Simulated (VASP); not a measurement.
**InAs: geometry relaxation (part 1 of 2)**

InAs (P6₃mc, 4 atoms in the cell), computed with Kohn-Sham DFT of a periodic cell, r2SCAN, VASP PAW PBE potentials, recommended, no spin polarisation (VASP 6.6.1).

The structure derives from a Materials Project entry.

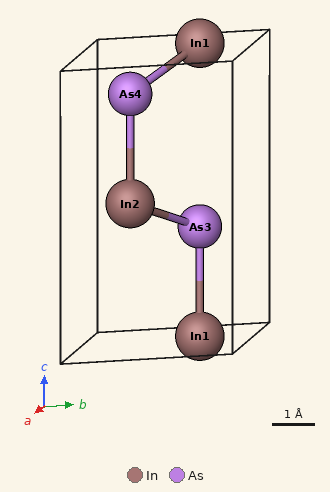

Figure 1. The starting structure (ball-and-stick view of the cell of the calculation, seen slightly off an axis; atoms are numbered from 1 in the order of the input). Near neighbours in the crystal (not all of them lie inside the picture): In has 4 As at 2.64 to 2.65 Å; As has 4 In at 2.64 to 2.65 Å.

**INCAR**
```
ALGO     = Normal         # electronic algorithm
EDIFF    = 1E-7           # SCF threshold, eV
EDIFFG   = -0.01          # ionic threshold
ENCUT    = 600            # plane-wave cutoff, eV
IBRION   = 2              # ionic algorithm
ISIF     = 3              # what is computed and relaxed
ISMEAR   = 0              # smearing method
LASPH    = True           # aspherical terms in the spheres
LCHARG   = False          # write CHGCAR
LMIXTAU  = True         
LREAL    = False          # projectors in reciprocal space
LWAVE    = False          # write WAVECAR
METAGGA  = R2SCAN         # meta-GGA
NELM     = 100            # most SCF steps
NSW      = 60             # ionic steps
PREC     = Accurate       # precision mode
SIGMA    = 0.05           # smearing width, eV
```

**KPOINTS**
```
k-points
0
Gamma
  7 7 4
```

**POSCAR**
```
InAs
1.0
    4.3113997005      0.0000000000      0.0000000000
   -2.1556998503      3.7337816665      0.0000000000
    0.0000000000      0.0000000000      7.0887855800
In As
2 2
Direct
    0.3333333333      0.6666666667      0.0005881400
    0.6666666667      0.3333333333      0.5005881400
    0.3333333333      0.6666666667      0.3749118600
    0.6666666667      0.3333333333      0.8749118600
```

Run as:
```bash
cat potpaw_PBE.64/In_d/POTCAR potpaw_PBE.64/As/POTCAR > POTCAR
mpirun -np 1 vasp_std > vasp.out
```

**OSZICAR**
```
N       E                     dE             d eps       ncg     rms          rms(c)
DAV:   1     0.252305134336E+03    0.25231E+03   -0.18880E+04  1056   0.204E+03
DAV:   2    -0.501018867939E+02   -0.30241E+03   -0.29723E+03  1062   0.448E+02
DAV:   3    -0.816320576697E+02   -0.31530E+02   -0.31353E+02  1320   0.158E+02
DAV:   4    -0.828343523917E+02   -0.12023E+01   -0.12004E+01  1188   0.339E+01
DAV:   5    -0.828934274742E+02   -0.59075E-01   -0.59066E-01  1738   0.670E+00    0.848E+00
DAV:   6    -0.787248573796E+02    0.41686E+01   -0.37292E+00  1368   0.402E+01    0.419E+00
DAV:   7    -0.750282503346E+02    0.36966E+01   -0.98292E-01  1092   0.105E+01    0.166E+00
DAV:   8    -0.759241266096E+02   -0.89588E+00   -0.12947E+00  1074   0.926E+00    0.167E+00
DAV:   9    -0.760071070240E+02   -0.82980E-01   -0.88648E-02  1292   0.283E+00    0.883E-01
DAV:  10    -0.760542854287E+02   -0.47178E-01   -0.54993E-02  1244   0.239E+00    0.515E-01
DAV:  11    -0.760841345003E+02   -0.29849E-01   -0.24402E-02  1104   0.136E+00    0.236E-01
DAV:  12    -0.760834489506E+02    0.68555E-03   -0.16423E-03  1296   0.388E-01    0.337E-01
DAV:  13    -0.760863973419E+02   -0.29484E-02   -0.22940E-03  1174   0.438E-01    0.386E-01
DAV:  14    -0.760862647594E+02    0.13258E-03   -0.33069E-03  1076   0.643E-01    0.920E-02
DAV:  15    -0.760874689256E+02   -0.12042E-02   -0.25874E-04  1140   0.144E-01    0.653E-02
DAV:  16    -0.760883806939E+02   -0.91177E-03   -0.25665E-04  1074   0.140E-01    0.512E-02
DAV:  17    -0.760887958642E+02   -0.41517E-03   -0.31746E-04  1164   0.140E-01    0.293E-02
DAV:  18    -0.760888603231E+02   -0.64459E-04   -0.76835E-05  1080   0.836E-02    0.275E-02
DAV:  19    -0.760888830439E+02   -0.22721E-04   -0.11911E-05  1392   0.437E-02    0.333E-02
DAV:  20    -0.760888808912E+02    0.21527E-05   -0.12271E-06  1284   0.129E-02    0.320E-02
DAV:  21    -0.760888864952E+02   -0.56041E-05   -0.29470E-06  1092   0.149E-02    0.213E-02
DAV:  22    -0.760888861843E+02    0.31092E-06   -0.18662E-06  1306   0.153E-02    0.113E-02
DAV:  23    -0.760888864321E+02   -0.24776E-06   -0.38724E-07   888   0.508E-03    0.851E-03
DAV:  24    -0.760888862599E+02    0.17214E-06   -0.38550E-08   762   0.206E-03    0.505E-03
DAV:  25    -0.760888862643E+02   -0.43110E-08   -0.51662E-08   672   0.253E-03
   1 F= -.76088886E+02 E0= -.76088845E+02  d E =-.760889E+02
       N       E                     dE             d eps       ncg     rms          rms(c)
DAV:   1    -0.760895816928E+02   -0.69543E-03   -0.20288E-02  1314   0.244E+00    0.169E-01
DAV:   2    -0.760889776069E+02    0.60409E-03   -0.15972E-03  1298   0.775E-01    0.649E-02
DAV:   3    -0.760888689662E+02    0.10864E-03   -0.36896E-04  1404   0.340E-01    0.261E-02
DAV:   4    -0.760889084583E+02   -0.39492E-04   -0.51934E-05  1068   0.648E-02    0.235E-02
DAV:   5    -0.760888704753E+02    0.37983E-04   -0.45778E-05  1062   0.644E-02    0.956E-03
DAV:   6    -0.760889088517E+02   -0.38376E-04   -0.60278E-05  1068   0.779E-02    0.717E-03
DAV:   7    -0.760889125756E+02   -0.37238E-05   -0.28992E-06  1172   0.159E-02    0.387E-03
DAV:   8    -0.760889108627E+02    0.17129E-05   -0.64315E-07   930   0.846E-03    0.138E-03
DAV:   9    -0.760889129902E+02   -0.21275E-05   -0.15842E-06  1068   0.133E-02    0.324E-04
DAV:  10    -0.760889128136E+02    0.17662E-06   -0.90082E-08   726   0.353E-03    0.388E-04
DAV:  11    -0.760889128613E+02   -0.47779E-07   -0.11879E-08   570   0.150E-03
   2 F= -.76088913E+02 E0= -.76088879E+02  d E =-.265971E-04
```

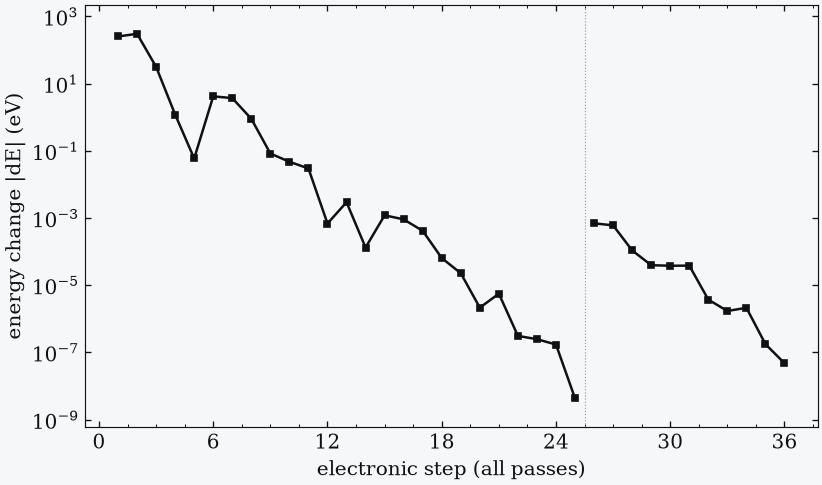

Figure 2. Convergence of the self-consistent field: energy change |dE| against the electronic step. Each stretch between dotted lines is the SCF of one geometry step of a relaxation. The 2 ionic steps take 11 to 25 electronic steps each. The density is held fixed in the first few steps, and dE rises again when its update begins.

**Parts of OUTCAR**
```
EDIFF = 1E-7
   EDIFFG = -0.01
   ENCUT = 600
   IBRION = 2
   ISIF = 3
   ISMEAR = 0
   LASPH = True
   LREAL = False
   METAGGA = R2SCAN
   NELM = 100
   NSW = 60
   PREC = Accurate

 ion  position               nearest neighbor table
   1  0.333  0.667  0.001-   4 2.64   4 2.64   4 2.64   3 2.65
   2  0.667  0.333  0.501-   3 2.64   3 2.64   3 2.64   4 2.65
   3  0.333  0.667  0.375-   2 2.64   2 2.64   2 2.64   1 2.65
   4  0.667  0.333  0.875-   1 2.64   1 2.64   1 2.64   2 2.65

  LATTYP: Found a hexagonal cell.
 ALAT       =     4.3113997005
 C/A-ratio  =     1.6441958697

  Lattice vectors:

 A1 = (   4.3113997005,   0.0000000000,   0.0000000000)
 A2 = (  -2.1556998503,   3.7337816665,   0.0000000000)
 A3 = (   0.0000000000,   0.0000000000,   7.0887855800)

Analysis of symmetry for initial positions (statically):
=====================================================================
 Subroutine PRICEL returns:
 Original cell was already a primitive cell.

 Routine SETGRP: Setting up the symmetry group for a
 hexagonal supercell.

 Subroutine GETGRP returns: Found 12 space group operations
 (whereof  6 operations were pure point group operations)
 out of a pool of 24 trial point group operations.

The static configuration has the point symmetry C_3v.
 The point group associated with its full space group is C_6v.

Analysis of symmetry for dynamics (positions and initial velocities):
=====================================================================
 Subroutine PRICEL returns:
 Original cell was already a primitive cell.

 Routine SETGRP: Setting up the symmetry group for a
 hexagonal supercell.

 Subroutine GETGRP returns: Found 12 space group operations
 (whereof  6 operations were pure point group operations)
 out of a pool of 24 trial point group operations.

The dynamic configuration has the point symmetry C_3v.
 The point group associated with its full space group is C_6v.

 Subroutine INISYM returns: Found 12 space group operations
 (whereof  6 operations are pure point group operations),
 and found     1 'primitive' translations

----------------------------------------------------------------------------------------

                                     Primitive cell

  volume of cell :     114.1140

  direct lattice vectors                    reciprocal lattice vectors
     4.311399700  0.000000000  0.000000000     0.231943236  0.133912490  0.000000000
    -2.155699850  3.733781667  0.000000000     0.000000000  0.267824980  0.000000000
     0.000000000  0.000000000  7.088785580     0.000000000  0.000000000  0.141067887

  length of vectors
     4.311399700  4.311399701  7.088785580     0.267824980  0.267824980  0.141067887

  position of ions in fractional coordinates (direct lattice)
     0.333333333  0.666666667  0.000588140
     0.666666667  0.333333333  0.500588140
     0.333333333  0.666666667  0.374911860
     0.666666667  0.333333333  0.874911860

  ion indices of the primitive-cell ions
   primitive index   ion index
                 1           1
                 2           2
                 3           3
                 4           4

----------------------------------------------------------------------------------------

 KPOINTS: k-points

Automatic generation of k-mesh.
 Grid dimensions read from file:
 generate k-points for:    7    7    4

 Generating k-lattice:

  Cartesian coordinates                     Fractional coordinates (reciprocal lattice)
     0.033134748  0.019130356  0.000000000     0.142857143 -0.000000000  0.000000000
     0.000000000  0.038260711  0.000000000     0.000000000  0.142857143  0.000000000
     0.000000000  0.000000000  0.035266972     0.000000000  0.000000000  0.250000000

  Length of vectors
     0.038260711  0.038260711  0.035266972

  Shift w.r.t. Gamma in fractional coordinates (k-lattice)
     0.000000000  0.000000000  0.000000000

 Subroutine IBZKPT returns following result:
 ===========================================

 Found     24 irreducible k-points:

 Following reciprocal coordinates:
            Coordinates               Weight
  0.000000  0.000000  0.000000      1.000000
  0.142857 -0.000000  0.000000      6.000000
  0.285714 -0.000000  0.000000      6.000000
  0.428571  0.000000  0.000000      6.000000
  0.142857  0.142857  0.000000      6.000000
  0.285714  0.142857  0.000000     12.000000
  0.428571  0.142857  0.000000      6.000000
  0.285714  0.285714  0.000000      6.000000
  0.000000  0.000000  0.250000      2.000000
  0.142857 -0.000000  0.250000     12.000000
  0.285714 -0.000000  0.250000     12.000000
  0.428571  0.000000  0.250000     12.000000
  0.142857  0.142857  0.250000     12.000000
  0.285714  0.142857  0.250000     24.000000
  0.428571  0.142857  0.250000     12.000000
  0.285714  0.285714  0.250000     12.000000
  0.000000  0.000000  0.500000      1.000000
  0.142857 -0.000000  0.500000      6.000000
  0.285714 -0.000000  0.500000      6.000000
  0.428571  0.000000  0.500000      6.000000
  0.142857  0.142857  0.500000      6.000000
  0.285714  0.142857  0.500000     12.000000
  0.428571  0.142857  0.500000      6.000000
  0.285714  0.285714  0.500000      6.000000
   k-points           NKPTS =     24   k-points in BZ     NKDIM =     24   number of bands    NBANDS=     22
   number of dos      NEDOS =    301   number of ions     NIONS =      4
   total plane-waves  NPLWV =  77760
   dimension x,y,z NGX =    36 NGY =   36 NGZ =   60
   dimension x,y,z NGXF=    72 NGYF=   72 NGZF=  120
   ions per type =               2   2
   NGX,Y,Z   is equivalent  to a cutoff of  13.88, 13.88, 14.07 a.u.
   NGXF,Y,Z  is equivalent  to a cutoff of  27.76, 27.76, 28.14 a.u.
 SYSTEM =  unknown system
   PREC   = accura    normal or accurate (medium, high low for compatibility)
   ISTART =      0    job   : 0-new  1-cont  2-samecut
   ICHARG =      2    charge: 1-file 2-atom 10-const
   ISPIN  =      1    spin polarized calculation?
   LNONCOLLINEAR =      F non collinear calculations
   LSORBIT =      F    spin-orbit coupling
   LASPH  =      T    aspherical Exc in radial PAW
   ENCUT  =  600.0 eV  44.10 Ry    6.64 a.u.   8.61  8.61 14.16*2*pi/ulx,y,z
   NELM   =    100;   NELMIN=  2; NELMDL= -5     # of ELM steps
   EDIFF  = 0.1E-06   stopping-criterion for ELM
   LREAL  =      F    real-space projection
   EDIFFG = -.1E-01   stopping-criterion for IOM
   NSW    =     60    number of steps for IOM
   IBRION =      2    ionic relax: 0-MD 1-quasi-New 2-CG
   NFREE  =      1    steps in history (QN), initial steepest desc. (CG)
   ISIF   =      3    stress and relaxation
   ISYM   =      2    0-nonsym 1-usesym 2-fastsym
   POTIM  = 0.5000    time-step for ionic-motion
   TEBEG  =    0.0;   TEEND  =   0.0 temperature during run
   PSTRESS=    0.0 pullay stress
   NELECT =      36.0000    total number of electrons
   NUPDOWN=      -1.0000    fix difference up-down
   EMIN   =  10.00;   EMAX   =-10.00  energy-range for DOS
   EFERMI =   0.00;   METHOD = LEGACY
   ISMEAR =     0;   SIGMA  =   0.05  broadening in eV -4-tet -1-fermi 0-gaus
   EFERMI_NEDOS =   21; number of points for ismear=-14 and -15
   IALGO  =     38    algorithm
   IMIX   =      4    mixing-type and parameters
     AMIX     =   0.40;   BMIX     =  1.00
     AMIX_MAG =   1.60;   BMIX_MAG =  1.00
  volume/ion in A,a.u.               =      28.53       192.52
  Fermi-wavevector in a.u.,A,eV,Ry     =   1.114455  2.106015 16.898580  1.242011
  Thomas-Fermi vector in A             =   2.251050
   LORBIT       =      0    0 simple, 1 ext, 2 COOP (PROOUT), +10 PAW based schemes
   METAGGA = R2SCAN    functional components
   LHFCALC =     F    Hartree Fock is set to
   AEXX    =    0.0000 exact exchange contribution
   IVDW    =     0    specifies the selected vdW correction
   LEPSILON=     F    determine dielectric tensor
   LRPA    =     F    only Hartree local field effects (RPA)
 conjugate gradient relaxation of ions
 non-spin polarized calculation
 Gauss-broadening in eV      SIGMA  =   0.05
  energy-cutoff  :      600.00
```
